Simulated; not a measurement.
**Si on Mo (100)**

Aim: for Mo, prepare the clean (100) slab, then find where and how strongly Si adsorbs.

Computed with an electronic-structure code (DFT RPBE, scalar-relativistic, plane waves, PAW, unless a step's input says otherwise).

1 further run of the same task is left out (set aside as unsound or not needed).

### Step 1. Starting point

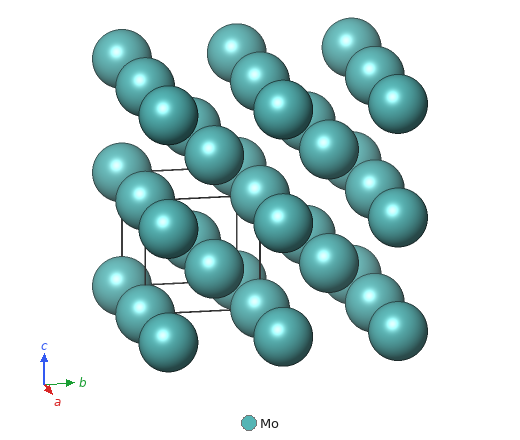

Start, viewed slightly off an axis; molybdenum teal. 2×2×2 cells are drawn. Atoms on the faces are drawn again on the opposite ones. The cell drawn here is the conventional one.

As a file:

```cif
data_structure
_symmetry_space_group_name_H-M 'Im-3m'
_symmetry_Int_Tables_number 229
_cell_length_a 3.1747
_cell_length_b 3.1747
_cell_length_c 3.1747
_cell_angle_alpha 90.000
_cell_angle_beta 90.000
_cell_angle_gamma 90.000
_cell_volume 32.00
loop_
_atom_site_label
_atom_site_type_symbol
_atom_site_symmetry_multiplicity
_atom_site_Wyckoff_symbol
_atom_site_fract_x
_atom_site_fract_y
_atom_site_fract_z
_atom_site_occupancy
Mo1 Mo 2 a 0.00000 0.00000 0.00000 1
```

It is the result of an earlier relaxation at this level (volume 16.00 Å³/atom; gap on the mesh: none (metal)).

### Step 2. Cutting the slab

Planes are indexed in the bulk's conventional cell (Im-3m (No. 229)), a = 3.175 Å, b = 3.175 Å, c = 3.175 Å, α = 90.00°, β = 90.00°, γ = 90.00°.

A (100) slab, 6.3 Å thick as cut, with 17 Å of vacuum; its outer planes are Mo (top) and Mo (bottom).

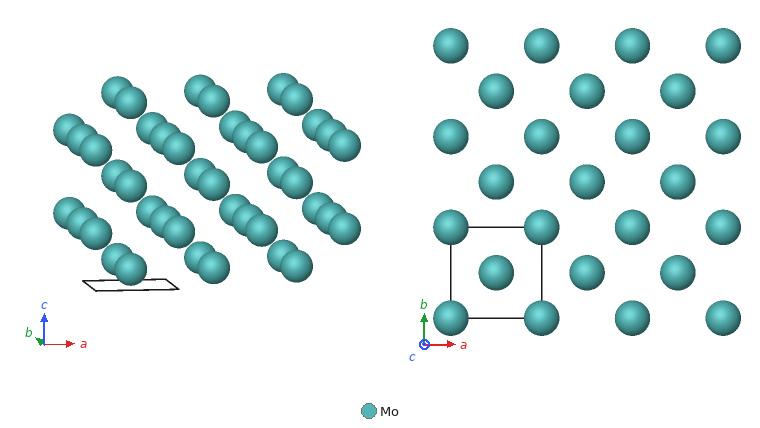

The slab as cut, seen from the side (left, normal up) and from above (right); molybdenum teal. 3×3 surface cells are drawn (two deep in side views), with atoms on the cell's edges repeated; the outline under the slab is one cell, and the vacuum is left out.

### Step 3. Relaxing the clean slab

Contents of input.yaml:

```yaml
crystal:
  lattice:
    - [3.1747030192, 0.0, 0.0]
    - [0.0, 3.1747030192, 0.0]
    - [0.0, 0.0, 23.3494060383]
  atoms:
    - { symbol: Mo, position: [0.5, 0.5, 0.364034956] }
    - { symbol: Mo, position: [0.0, 0.0, 0.432017478] }
    - { symbol: Mo, position: [0.5, 0.5, 0.5] }
    - { symbol: Mo, position: [0.0, 0.0, 0.567982522] }
    - { symbol: Mo, position: [0.5, 0.5, 0.635965044] }
basis:
  ecutwfc: 420
kpoints:
  mp_grid: { grid: [9, 9, 1] }
hamiltonian:
  xc: rpbe
scf:
  occupations: { method: gaussian, width: 0.1 }
output:
  forces: true
  eigenvalues: true
  write_density: true
  write_potential: true
  elf: true
  volumetric_format: npy
relax:
  adjacent_minimum: "off"
  f_tol: 0.03
  max_steps: 70
  constraints: [{ sites: [0, 1] }]
efield:
  axis: 3
  dipole_correction: true
```

Command:

```sh
> dft run input.yaml --threads 1 --pin off --max-ram 2560MiB --backend cpu --events-out ev --progress --plain --runs-dir out
```

The log of the run:

```text
Warning: RAYON_NUM_THREADS=1 ignored (pool sized by the plan → 1); use --threads N
Engine: dft, aarch64-unknown-linux-gnu
Pseudopotentials: kind: paw
Pseudopotential: Mo, paw, valence charge 14, recommended cutoff 420 eV (normal), Mo.paw
Functional definition: RPBE
  parameter kappa = 0.804
  parameter beta = 0.06672455060314922
  exchange = rpbe_x(kappa = kappa, mu = beta*pi^2/3)
  correlation = pbe_c(beta = beta)
Crystal: 5 atoms, lattice volume = 235.333 Å³
Basis set: ecut = 420 eV, 4639 PW (Γ), exchange–correlation on 48×48×320 points (8 copies of the dense FFT grid, shifted against one another)
Bands: 42, of which v1, the nominal top of the filled ones, is band 35 counted from 1 (34 counted from 0)
Symmetry: 8 space group operations
k-points: 15 of 81
Non-local potential: Mo, projectors of the file, l = 0: 3, l = 1: 2, l = 2: 2, l = 3: 1
PAW form: soft (Blöchl's): semilocal exchange-correlation on the pseudo side does not see the compensation charge
PAW frozen core: Mo, regenerated for the run's functional, and the local potential with it (the file was generated under x = pbe(κ = 0.804, μ = 0.2195149727645171), c = pbe(β = 0.06672455060314922))
PAW one-centre angular grid: Mo, 590 points (default); XC on 64 Gauss nodes
Initial density: superposition of atomic densities (neutral atoms: chi_scale 0, normalization atom), corrected by the library's trained network
Initial wavefunctions: pseudopotential atomic-orbital guess
Functional: x = rpbe, c = pbe(β = 0.06672455060314922)
SCF iter   1: F=—  HF=-24811.006058 eV  |F-HF|=—  |Δ(HF+E_count)|=         —  Δρ=7.80e-3  dr2=4.92e-1  ethr=1.77e-3  p=0.000 e·Å  D=1.05e-13 V/Å  ΔV_dip=-0.00 eV  dr2_dipole=9.25e-8  V_vac-E_F(+/−)=3.94/3.94 eV  ⟨swp⟩=8.3  Hψ=2938  notcnv=0
efield: sawtooth ramp at fractional position 0.9500 (placed from the atoms, in the widest stretch of the axis that holds none; the zero of the levels goes with the place), width 0.1000; the density the first Hamiltonian is built on has a dipole p = 0.000 e·Å; the dipole correction subtracts the counter field D = 1.05e-13 V/Å, which shifts the + side's vacuum level by -0.00 eV against the − side's; the planar-averaged density in the ramp window peaks in size at 1.5e-5 e/Å³
preconditioner: auto → LDOS  [metal: Δε(μ)=0.012 eV  Ē_g=3.407 eV  σ=0.100 eV  W_gap=0.07  n_scr=44 (ndim 8)  ℏωp=13.3 eV  f_vac=0.570  D(μ)=8.55/eV (n_scr^D=70)  β→1.0]
SCF iter   2: F=—  HF=-24810.972935 eV  |F-HF|=—  |Δ(HF+E_count)|=   3.31e-2  Δρ=3.15e-3  dr2=3.67e-2  ethr=7.03e-4  p=0.000 e·Å  D=2.62e-6 V/Å  ΔV_dip=-0.00 eV  dr2_dipole=3.79e-8  V_vac-E_F(+/−)=3.83/3.83 eV  ⟨swp⟩=2.0  Hψ=836  notcnv=0  defer=15
SCF iter   3: F=—  HF=-24810.973118 eV  |F-HF|=—  |Δ(HF+E_count)|=   1.84e-4  Δρ=1.39e-3  dr2=9.43e-3  ethr=5.25e-5  p=0.000 e·Å  D=2.71e-7 V/Å  ΔV_dip=-0.00 eV  dr2_dipole=5.37e-9  V_vac-E_F(+/−)=3.81/3.81 eV  ⟨swp⟩=2.1  Hψ=882  notcnv=0  defer=15
SCF iter   4: F=—  HF=-24810.972927 eV  |F-HF|=—  |Δ(HF+E_count)|=   1.92e-4  Δρ=5.14e-4  dr2=2.21e-3  ethr=1.35e-5  p=-0.000 e·Å  D=-6.80e-7 V/Å  ΔV_dip=0.00 eV  dr2_dipole=9.42e-11  V_vac-E_F(+/−)=3.80/3.80 eV  ⟨swp⟩=2.1  Hψ=800  notcnv=0  defer=11
SCF iter   5: F=—  HF=-24810.972794 eV  |F-HF|=—  |Δ(HF+E_count)|=   1.33e-4  Δρ=1.16e-4  dr2=1.19e-4  ethr=3.16e-6  p=-0.000 e·Å  D=-8.54e-7 V/Å  ΔV_dip=0.00 eV  dr2_dipole=2.39e-11  V_vac-E_F(+/−)=3.79/3.79 eV  ⟨swp⟩=2.0  Hψ=746  notcnv=0  defer=10
SCF iter   6: F=-24810.972805 eV  HF=-24810.972805 eV  |F-HF|=2.05e-7  |Δ(HF+E_count)|=   1.16e-5  Δρ=3.02e-5  dr2=5.49e-6  ethr=3.21e-8  p=-0.000 e·Å  D=-6.92e-7 V/Å  ΔV_dip=0.00 eV  dr2_dipole=3.69e-11  V_vac-E_F(+/−)=3.79/3.79 eV  ⟨swp⟩=18.8  Hψ=6495  notcnv=0
SCF 1 converged in 6 iterations: F = -24810.972805 eV  dr2 = 5.49e-6
relax step   1: F+E_penalty+E_count = -24810.97280537 eV  Δ(F+E_penalty+E_count) = +0.000e0 eV  max|allowed force component| = 1.327e0 eV/Å  Δτ_max = 0.0000 Å  (6 SCF iters, dr2 threshold 2.25e-5 eV, accepted)
[... 13 lines left out ...]
relax step   2: F+E_penalty+E_count = -24811.05327272 eV  Δ(F+E_penalty+E_count) = -8.047e-2 eV  max|allowed force component| = 1.054e0 eV/Å  Δτ_max = 0.1947 Å  (7 SCF iters, dr2 threshold 1.00e-4 eV, accepted)
[... 9 lines left out ...]
relax step   3: F+E_penalty+E_count = -24811.11697380 eV  Δ(F+E_penalty+E_count) = -6.370e-2 eV  max|allowed force component| = 2.289e-1 eV/Å  Δτ_max = 0.1038 Å  (6 SCF iters, dr2 threshold 6.94e-5 eV, accepted)
[... 15 lines left out ...]
relax step   4: F+E_penalty+E_count = -24811.12172447 eV  Δ(F+E_penalty+E_count) = -4.751e-3 eV  max|allowed force component| = 9.997e-2 eV/Å  Δτ_max = 0.0583 Å  (9 SCF iters, dr2 threshold 3.28e-6 eV, accepted)
[... 11 lines left out ...]
relax step   5: F+E_penalty+E_count = -24811.12271536 eV  Δ(F+E_penalty+E_count) = -9.909e-4 eV  max|allowed force component| = 2.317e-3 eV/Å  Δτ_max = 0.0193 Å  (8 SCF iters, accepted)
WARN: The output density's exchange-correlation potential varies sharply where the density is thin. Do not read a vacuum level from v_tot or v_xc, or from such a field of the output density. On a cell that repeats whose density bears no net charge and no dipole along the vacuum's axis use v_es (v_loc + v_h of the components); under efield.dipole_correction with no amplitude use v_es + v_field, which holds any external_charges[].barrier, or the levels of the report's work_function block, which leave it out; under a non-zero efield.amplitude the vacuum is tilted and has no level; on a cell that repeats and bears such a dipole with no correction it is tilted too, and efield.dipole_correction with no amplitude gives each side of its ramp a level where efield: is served; in a cell that repeats whose density bears a net charge (total_charge, or a fill off its count) it is curved and has none; of a slab under crystal.periodic whose density bears no net charge use v_es, which has a level on each side, short of where the two are joined; of another it falls or rises all the way out and has none; of a slab beside external_charges read slab_vacuum_level instead, which it has where they leave it neutral. The grid or the basis barely resolves most such structure, and the values can differ between equally converged runs; as a rule a tighter scf.convergence.dr2_threshold does not remove it. Where the density itself ripples (under the LDA too) a higher basis.ecutwfc lessens it. The files hold the spikes' plane waves up to the density's cutoff. Files: v_tot_of_output_density and the like, and their columns of v_z.tsv (output.write_potential); v_xc_of_output_density and the like, and their columns of v_comp_z.tsv (output.write_potential_components). Measured: with its Gaussian average of σ = 0.25 Å subtracted twice, the exchange-correlation potential is over 0.1 eV at 229 of the grid points where the equally averaged density (valence and model cores) is under 1e-3 e/Å³, and 0.292 eV at the most among them, at an averaged density of 3.7e-8 e/Å³. The input density's (outcome.potential() and, of a run that writes arrays, v_tot and v_xc) is over 0.1 eV, so measured, at 20 points of its own thin density, 0.137 eV at the most. See output.write_potential in the manual, Limitations
SCF converged after 8 iterations
Free energy (F): -24811.122715 eV
Harris-Foulkes:  -24811.122715 eV  (|F-HF|=1.85e-8)
Internal energy: -24811.084335 eV  (E = F + TS)
E sigma→0 (E₀):  -24811.103525 eV
Entropy (-TS):   -0.038380 eV (-7.676 meV/atom)
Fermi energy:    4.584796 eV
Dipole field:    D = 0.005247 V/Å  (p = 0.006824 e·Å, saw-weighted, corrected)
Work function:   Φ+ = 3.7043 eV   Φ− = 3.8268 eV
Levels:          The Fermi level and band energies are counted from a zero that moves with the ramp; work functions are not
--- Per-component energies (eV) ---
  E_band       = -1411.639561
  E_kinetic    = 2194.801878
  E_local      = -80617.840279  (includes V_loc(G=0)·N_el)
  E_nonlocal   = 713.230862
  E_hartree    = 39075.373483
  E_xc         = -912.071997
  E_vxc        = -1135.945139  (∫ρ·V_xc dr)
  E_paw        = -16040.887666  (= ΣΔE_a)
  E_vpaw       = -716.678553  (= ΣTr[D̂ρ^β])
  E_aug_tail   = 0.000236  (compensation charges beyond the density's cutoff)
  E_efield     = 0.000018  (sawtooth field / dipole correction)
  E_vefield    = 0.013700  (∫n·V_field dr)
  E_ewald      = 30776.764545
  E_core_change = -0.455413  (= ΣΔE_core)
  E_smearing   = -0.038380  (= −TS)
  E_closure    = -0.000000  (closes the sum)
  Σ components = -24811.122715   (vs F -24811.122715, Δ=0.00e0)
--- Forces (eV/Å), atoms counted from 1 ---
  atom   1  Mo     0.00000000     0.00000000     1.00366452
  atom   2  Mo    -0.00000000     0.00000000    -1.00097140
  atom   3  Mo    -0.00000000     0.00000000    -0.00163071
  atom   4  Mo    -0.00000000     0.00000000    -0.00231677
  atom   5  Mo     0.00000000     0.00000000     0.00128022
  max |Σ_I F_I| component: 2.59e-5 eV/Å
--- Band table (eV; the first three rows and the last of 15) ---
  k-point 0: bands = ["-56.6491", "-56.4473", "-56.3706", "-56.2075", "-56.0530", "-30.8778", "-30.8186", "-30.8186", "-30.6868", "-30.5727", "-30.5727", "-30.5635", "-30.3115", "-30.3115", "-30.2188", "-30.0090", "-30.0066", "-30.0066", "-29.8258", "-29.8258", "-1.8713", "-0.3633", "-0.3122", "-0.0784", "0.6198", "1.1084", "1.1698", "2.3809", "3.3646", "3.3646", "3.4782", "3.7856", "3.7856", "4.2669", "4.4503", "4.4835", "4.4835", "4.5400", "4.5573", "5.7798", "5.8520", "5.8577"]
[... 3 lines left out ...]
--- Relaxed structure (5 steps of the walk, 5 accepted, 0 SCFs on fresh bases) ---
  F+E_penalty+E_count = -24811.12271536 eV   max|allowed force component| = 2.317e-3 eV/Å
  atoms:
    - { symbol: Mo, position: [0.5, 0.5, 0.364034956] }
    - { symbol: Mo, position: [0.0, 0.0, 0.43201747800000007] }
    - { symbol: Mo, position: [0.5, 0.5, 0.49821893080764645] }
    - { symbol: Mo, position: [1.5290311991976164e-18, 6.066488527397927e-35, 0.5690525504776965] }
    - { symbol: Mo, position: [0.5, 0.5, 0.6287091242815127] }
```

Run time: 2.5 min. Hardware: 1 thread of Arm Neoverse N1, shared host; peak memory 0.45 GiB.

The steps of the relaxation:

| step | energy from step 1 (eV/cell) | largest force component (eV/Å) |
| --- | --- | --- |
| 1 | 0.0000 | 1.3266 |
| 2 | -0.0805 | 1.0539 |
| 3 | -0.1442 | 0.2289 |
| 4 | -0.1489 | 0.1000 |
| 5 | -0.1499 | 0.0023 |

Step 1 is the start.

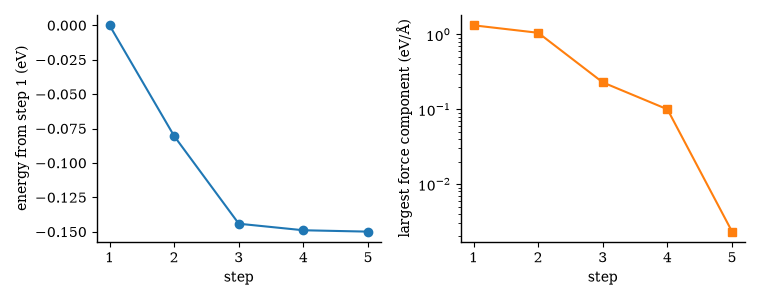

Energy and largest force along the relaxation.

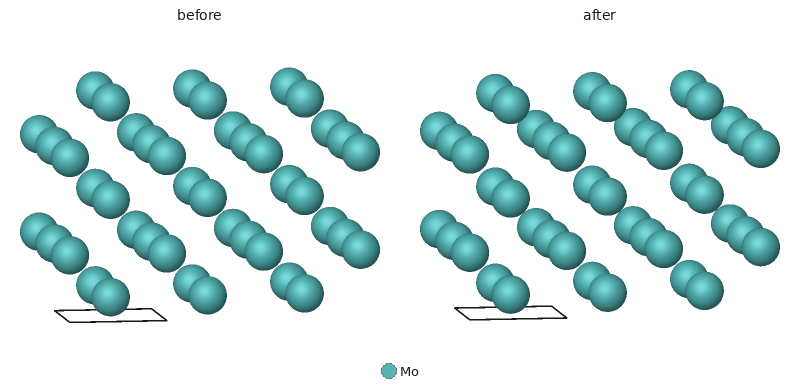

Before and after, at one scale.

A dipole layer in the vacuum cancels the field that periodic copies would set up if the slab's two faces differ.

Atoms 1, 2 (counted from 1; the input counts from 0) are held at their places.

Read from this run: work function 3.70 eV (top face), 3.83 eV (bottom face); dipole along +c 0.007 e·Å per cell.

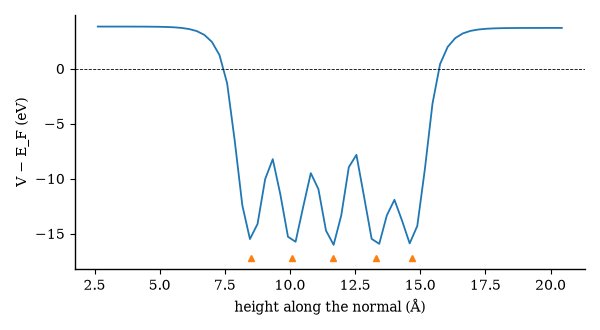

Plane-averaged electrostatic potential energy of an electron across the slab, counted from the Fermi level; triangles mark the atomic planes. The flat parts are the vacuum levels.

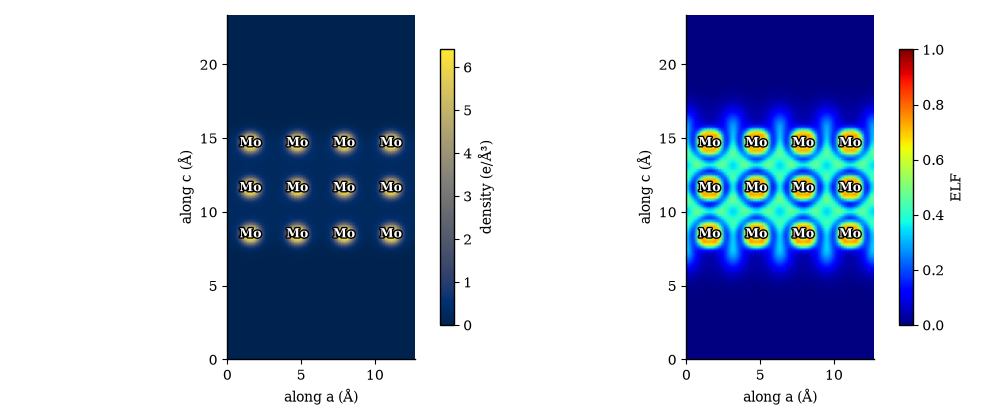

Density (left) and ELF (right) in a lattice plane of the grid's cell (edges 3.17 and 23.35 Å, at 0.500 of the third edge), which holds Mo. Only atoms in the plane are labelled. Both are smooth fields of the valence electrons: close to the nuclei they are not physical.

Maxima of ELF outside the ion cores: 0.48 between the atoms, 1.7 Å from Mo.

[end of part 1 of 4]
